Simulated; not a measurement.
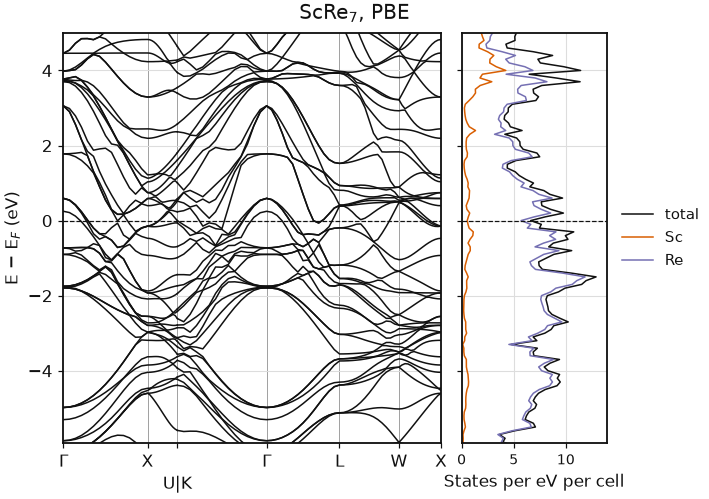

Band structure and density of states. Energies are counted from the Fermi level. The partial curves are projected on Löwdin-orthogonalised atomic shells.

System: ScRe7, space group Fm-3m, 8 atoms in the cell.

Space group Fm-3m (No. 225). a = 7.905 Å, b = 7.905 Å, c = 7.905 Å, α = 90.00°, β = 90.00°, γ = 90.00°
```json
{"atom": "Sc", "site": "4a", "symmetry": "m-3m", "x": "0.0000", "y": "0.0000", "z": "0.0000"}
{"atom": "Re", "site": "24d", "symmetry": "m.mm", "x": "0.0000", "y": "0.7500", "z": "0.7500"}
{"atom": "Re", "site": "4b", "symmetry": "m-3m", "x": "0.5000", "y": "0.0000", "z": "0.0000"}
```

Level of theory: DFT PBE, scalar-relativistic, plane waves, PAW, no spin polarisation, 8×8×8 k mesh, Gaussian smearing of 0.1 eV.

Question: Does this material conduct, going by its bands?

Answer: A metal: bands cross the Fermi level along this path.

Question: Which levels at L lie nearest to the Fermi level?

Answer: At L the nearest levels lie 0.19 eV below and 0.39 eV above the Fermi level.

Question: What is the density of states at the Fermi level?

Answer: The density of states at the Fermi level is about 7.9 per eV and cell (mean within 0.25 eV), or 0.99 per atom.

Question: What carries the states at the Fermi level?

Answer: By projected weight, the states within 0.3 eV of the Fermi level are Re almost alone.

The structure is an invented one, so it need not be a known or stable phase. Spin-orbit coupling is left out, which matters for Re.

Timing: the PBE single point behind this (8 atoms in its input) took 2.4 min on one thread of Intel Xeon at 2.7 GHz, with a peak memory of 0.74 GiB. Command: `dft run input.yaml --threads 1 --pin off --max-ram 2560MiB --backend cpu --events-out ev --progress --plain --runs-dir out`. The host was shared, and the program was a development build.
